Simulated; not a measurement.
## Run report: KCaF₃, dielectric-response calculation

The run: dielectric-response calculation of KCaF₃ (5 atoms in the cell). Method and program: DFT, PBE, plane waves, PAW, no spin polarisation.

The structure derives from a Materials Project entry. The geometry comes from this level: r2SCAN.

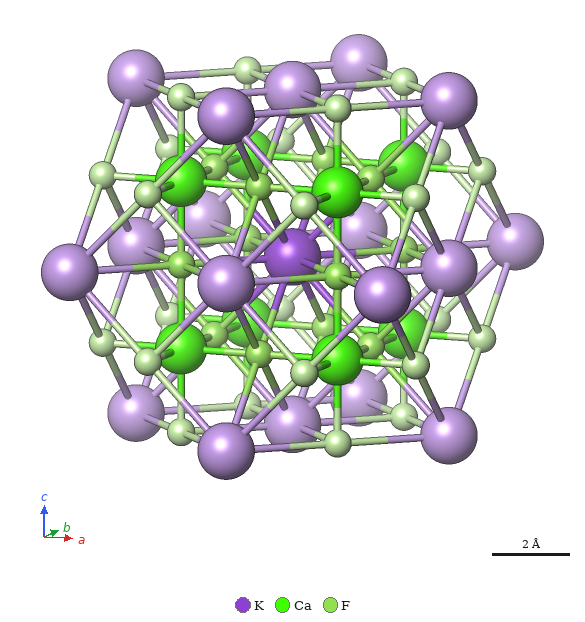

*The input geometry (ball-and-stick view of the cell of the calculation, seen slightly off an axis; neighbours outside the cell are drawn fainter). An atom can appear more than once, as a periodic image.*

Input file
```yaml
crystal:
  lattice:
    - [4.4160245717, 0.0, 0.0]
    - [0.0, 4.4160245717, 0.0]
    - [0.0, 0.0, 4.4160245717]
  atoms:
    - { symbol: K, position: [0.5, 0.5, 0.5] }
    - { symbol: Ca, position: [0.0, 0.0, 0.0] }
    - { symbol: F, position: [0.0, 0.5, 0.0] }
    - { symbol: F, position: [0.0, 0.0, 0.5] }
    - { symbol: F, position: [0.5, 0.0, 0.0] }
kpoints:
  mp_grid: { grid: [6, 6, 6] }
hamiltonian:
  xc: pbe
scf:
  occupations: { method: fixed }
dielectric: {}
```

Machine: 4 threads of Arm Neoverse V2, 24 GiB of memory available, shared host.

Launch command:
```bash
dft run input.yaml --threads 4 --pin off --max-ram 5529MiB --backend cpu --events-out ev --progress --plain --runs-dir out
```

The program's output
```
Engine: dft, aarch64-unknown-linux-gnu
Pseudopotentials: kind: paw
Pseudopotential: K, paw, valence charge 9, recommended cutoff 420 eV (normal), K.paw
Pseudopotential: Ca, paw, valence charge 10, recommended cutoff 420 eV (normal), Ca.paw
Pseudopotential: F, paw, valence charge 7, recommended cutoff 420 eV (normal), F.paw
Functional definition: PBE
  parameter kappa = 0.804
  parameter beta = 0.06672455060314922
  exchange = pbe_x(kappa = kappa, mu = beta*pi^2/3)
  correlation = pbe_c(beta = beta)
Crystal: 5 atoms, lattice volume = 86.118 Å³
Basis set: ecut = 420 eV, 1743 PW (Γ), exchange–correlation on 60×60×60 points (8 copies of the dense FFT grid, shifted against one another)
Bands: 25, of which v1, the nominal top of the filled ones, is band 20 counted from 1 (19 counted from 0)
Symmetry: 48 space group operations
k-points: 40 of 216 (irreducible under 8 space group operations, time reversal used)
Non-local potential: K, projectors of the file, l = 0: 3, l = 1: 2, l = 2: 2
Non-local potential: Ca, projectors of the file, l = 0: 3, l = 1: 2, l = 2: 2
Non-local potential: F, projectors of the file, l = 0: 2, l = 1: 2, l = 2: 1
PAW form: soft (Blöchl's): semilocal exchange-correlation on the pseudo side does not see the compensation charge
PAW one-centre angular grid: K, 110 points (default); XC on 64 Gauss nodes
PAW one-centre angular grid: Ca, 110 points (default); XC on 64 Gauss nodes
PAW one-centre angular grid: F, 110 points (default); XC on 64 Gauss nodes
Initial density: superposition of atomic densities (neutral atoms: chi_scale 0, normalization atom), corrected by the library's trained network
Initial wavefunctions: pseudopotential atomic-orbital guess
Functional: x = pbe(κ = 0.804, μ = 0.2195149727645171), c = pbe(β = 0.06672455060314922)
SCF iter   1: F=—  HF=-5788.559242 eV  |F-HF|=—  |Δ(HF+E_count)|=         —  Δρ=4.28e-4  dr2=4.86e-5  ethr=1.77e-3  ⟨swp⟩=5.6  Hψ=4099  notcnv=0  defer=77
preconditioner: auto → Resta (q_TF=auto, 2.401 Å⁻¹)  ε∞=2.9  [insulator: Δε(μ)=6.345 eV  Ē_g=17.470 eV  n_scr=18 (ndim 8)  ℏωp=24.0 eV  f_vac=0.097  ε∞_Penn≈2.9]
SCF iter   2: F=—  HF=-5788.560199 eV  |F-HF|=—  |Δ(HF+E_count)|=   9.57e-4  Δρ=2.58e-4  dr2=2.95e-5  ethr=1.21e-7  ⟨swp⟩=3.3  Hψ=2709  notcnv=0  defer=116
SCF iter   3: F=—  HF=-5788.560305 eV  |F-HF|=—  |Δ(HF+E_count)|=   1.05e-4  Δρ=1.19e-4  dr2=9.52e-6  ethr=7.38e-8  ⟨swp⟩=2.6  Hψ=1674  notcnv=0  defer=89
SCF iter   4: F=—  HF=-5788.560329 eV  |F-HF|=—  |Δ(HF+E_count)|=   2.45e-5  Δρ=2.95e-5  dr2=1.11e-6  ethr=2.38e-8  ⟨swp⟩=2.0  Hψ=1451  notcnv=0  defer=70
SCF iter   5: F=—  HF=-5788.560329 eV  |F-HF|=—  |Δ(HF+E_count)|=   7.99e-8  Δρ=9.21e-6  dr2=5.13e-8  ethr=2.77e-9  ⟨swp⟩=2.1  Hψ=1450  notcnv=0  defer=54
SCF iter   6: F=—  HF=-5788.560329 eV  |F-HF|=—  |Δ(HF+E_count)|=   1.72e-7  Δρ=1.01e-6  dr2=7.32e-10  ethr=1.28e-10  ⟨swp⟩=2.1  Hψ=1518  notcnv=0  defer=54
SCF iter   7: F=-5788.560329 eV  HF=-5788.560329 eV  |F-HF|=3.82e-11  |Δ(HF+E_count)|=   1.23e-9  Δρ=2.61e-7  dr2=4.72e-11  ethr=1.00e-12  ⟨swp⟩=10.1  Hψ=4697  notcnv=0
SCF 1 converged in 7 iterations: F = -5788.560329 eV  dr2 = 4.72e-11
  greatest PAW one-centre occupation: 0.996 electrons in one spin orbital (limit 2), on the Ca atom at site 1 (counted from 0), in its partial waves of l = 0
```

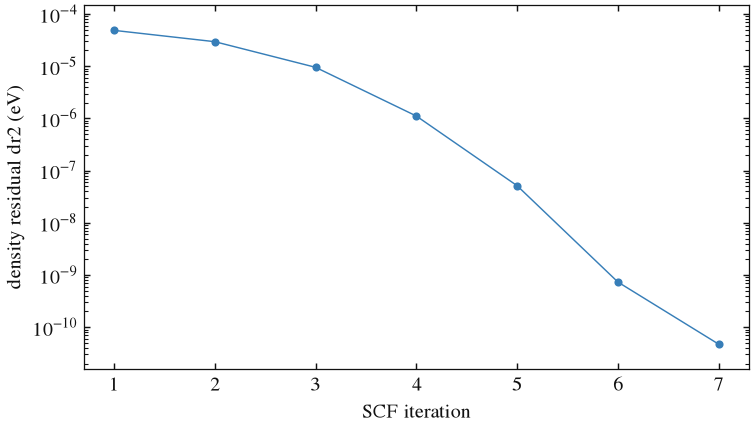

*Convergence of the self-consistent field: density residual dr2 against the SCF iteration.*

The residual falls at every step.

```
DFPT response loops at Γ: preconditioner auto → none (the input reference at scf.mixing.eps_inf says where Resta's filter doesn't serve); β = 0.50; Broyden in place of MSR1
SCF converged after 7 iterations
Free energy (F): -5788.560329 eV
Harris-Foulkes:  -5788.560329 eV  (|F-HF|=3.82e-11)
Internal energy: -5788.560329 eV  (E = F + TS)
E sigma→0 (E₀):  -5788.560329 eV
Fermi energy:    1.476559 eV
--- Per-component energies (eV) ---
  E_band       = -350.993115
  E_kinetic    = 1156.256166
  E_local      = -3190.336360  (includes V_loc(G=0)·N_el)
  E_nonlocal   = 296.281893
  E_hartree    = 1162.791865
  E_xc         = -515.193119
  E_vxc        = -647.222103  (∫ρ·V_xc dr)
  E_paw        = -2241.819245  (= ΣΔE_a)
  E_vpaw       = -291.562653  (= ΣTr[D̂ρ^β])
  E_aug_tail   = 0.006198  (compensation charges beyond the density's cutoff)
  E_ewald      = -2456.547728
  E_smearing   = -0.000000  (= −TS)
  E_closure    = -0.000000  (closes the sum)
  Σ components = -5788.560329   (vs F -5788.560329, Δ=0.00e0)
--- Band table (eV; the first three rows and the last of 40) ---
  k-point 0: bands = ["-33.7578", "-25.1130", "-17.7589", "-17.6519", "-17.6519", "-14.9392", "-14.9392", "-14.9392", "-8.5702", "-8.5702", "-8.5702", "0.6046", "0.6046", "0.6046", "1.0722", "1.0722", "1.0722", "1.3267", "1.3267", "1.3267", "7.8257", "10.5289", "10.5289", "10.5289", "10.6784"]
  k-point 1: bands = ["-33.7562", "-25.1120", "-17.8450", "-17.7108", "-17.6512", "-14.9377", "-14.9377", "-14.7215", "-8.5756", "-8.5680", "-8.5680", "0.5021", "0.6162", "0.6162", "1.0276", "1.0276", "1.0389", "1.0763", "1.3042", "1.3042", "8.1876", "10.6121", "10.7113", "10.7113", "10.8345"]
  k-point 2: bands = ["-33.7531", "-25.1099", "-18.0726", "-17.7281", "-17.6498", "-14.9347", "-14.9347", "-14.3258", "-8.5864", "-8.5636", "-8.5636", "0.1911", "0.6558", "0.6558", "0.7225", "0.9127", "0.9127", "0.9726", "1.2696", "1.2696", "9.0914", "10.8058", "10.9623", "11.1285", "11.1285"]
  k-point 39: bands = ["-33.7392", "-25.1018", "-18.1710", "-18.1710", "-18.1710", "-14.1339", "-14.1339", "-14.1339", "-8.6332", "-8.6332", "-8.6332", "-0.2506", "0.1250", "0.1250", "0.1514", "0.1514", "0.1514", "1.4766", "1.4766", "1.4766", "11.3428", "11.3428", "11.3428", "11.8024", "11.8024"]
--- Dielectric response (ions clamped): 1 representative field direction + reference, on 40 of 216 k-points (Σ response iterations 8) ---
  k mesh reduced under 8 symmetry operations, with k and −k counted as one. Each operation leaves every solved perturbation unchanged. A smaller set is not considered because the run solves the response to a homogeneous field
  ε∞ (high-frequency dielectric tensor):
        2.056677    -0.000000     0.000000
        0.000000     2.056677     0.000000
       -0.000000     0.000000     2.056677
  Born effective charges Z* (e; rows j = field, columns β = displacement):
    site 0:
         1.18029    0.00000   -0.00000
        -0.00000    1.18029    0.00000
        -0.00000    0.00000    1.18029
    site 1:
         2.32958    0.00000    0.00000
         0.00000    2.32958    0.00000
        -0.00000    0.00000    2.32958
    site 2:
        -0.91318   -0.00000   -0.00000
         0.00000   -1.68352    0.00000
         0.00000    0.00000   -0.91318
    site 3:
        -0.91318    0.00000    0.00000
         0.00000   -0.91318    0.00000
         0.00000    0.00000   -1.68352
    site 4:
        -1.68352   -0.00000   -0.00000
         0.00000   -0.91318    0.00000
        -0.00000    0.00000   -0.91318
  Z* charge neutrality: 7.542e-5 e pre-enforcement
  k-mesh period / interband length: 26.5 Å / 0.96 Å = 27.56 at k = (0.0000, 0.0000, 0.0000), direct gap 6.499 eV — 14 or more, which is no proof of convergence
```

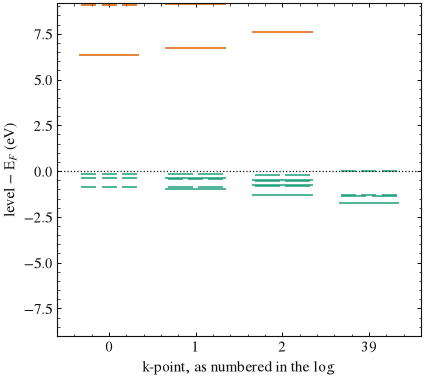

*Kohn–Sham levels near the Fermi level (dotted) at the few k-points that the log prints; levels within 0.02 eV of each other stand side by side.*

Among these points the highest filled and lowest empty levels are 6.35 eV apart, which is the gap on the mesh.

Summary

- outcome: converged
- space group (tolerance 0.01 Å): Pm-3m (221)
- electrons treated: 40
- free energy: −5788.5603 eV
- Fermi energy: 1.477 eV
- gap on the k-point mesh: 6.35 eV
- ε∞ (xx, yy, zz): 2.06, 2.06, 2.06
- Born charges (mean of the diagonal): Ca2 (2.33 e); K1 (1.18 e); all 3 F atoms (−1.17 e)
- wall time: 6.4 s (CPU time 24 s)
- peak memory: 0.58 GiB
